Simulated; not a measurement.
SrBr2 (space group Fm-3m, No. 225): the end point of a relaxation with the program, DFT PBE, scalar-relativistic, plane waves, PAW.

```cif
data_structure
_symmetry_space_group_name_H-M 'Fm-3m'
_symmetry_Int_Tables_number 225
_cell_length_a 7.4515
_cell_length_b 7.4515
_cell_length_c 7.4515
_cell_angle_alpha 90.000
_cell_angle_beta 90.000
_cell_angle_gamma 90.000
_cell_volume 413.75
loop_
_atom_site_label
_atom_site_type_symbol
_atom_site_symmetry_multiplicity
_atom_site_Wyckoff_symbol
_atom_site_fract_x
_atom_site_fract_y
_atom_site_fract_z
_atom_site_occupancy
Sr1 Sr 4 a 0.00000 0.00000 0.00000 1
Br1 Br 8 c 0.25000 0.75000 0.75000 1
```

Describe how the polyhedra about Sr are linked (bonds: Br–Sr below 3.6 Å).

Sr: SrBr8 cube, sharing edges with twelve neighbours.

They form a three-dimensional framework of edge-sharing cubes.

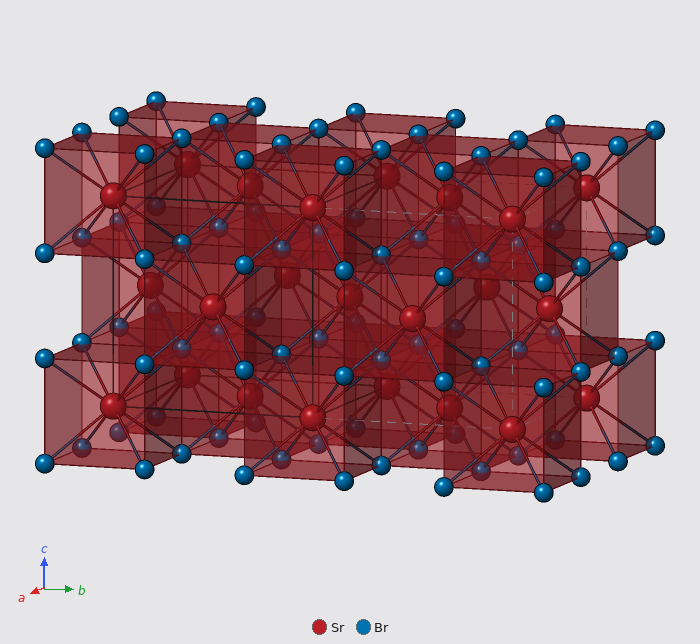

Polyhedra are drawn about Sr (bonds: Br–Sr below 3.6 Å); other atoms are plain spheres.

Time and hardware: the PBE cell relaxation behind this (6 atoms in its input) took 12 s of wall time on one thread of Intel Xeon 6975P-C (Granite Rapids), with a peak memory of 0.49 GiB. The host was shared with other jobs. The program was a development build.
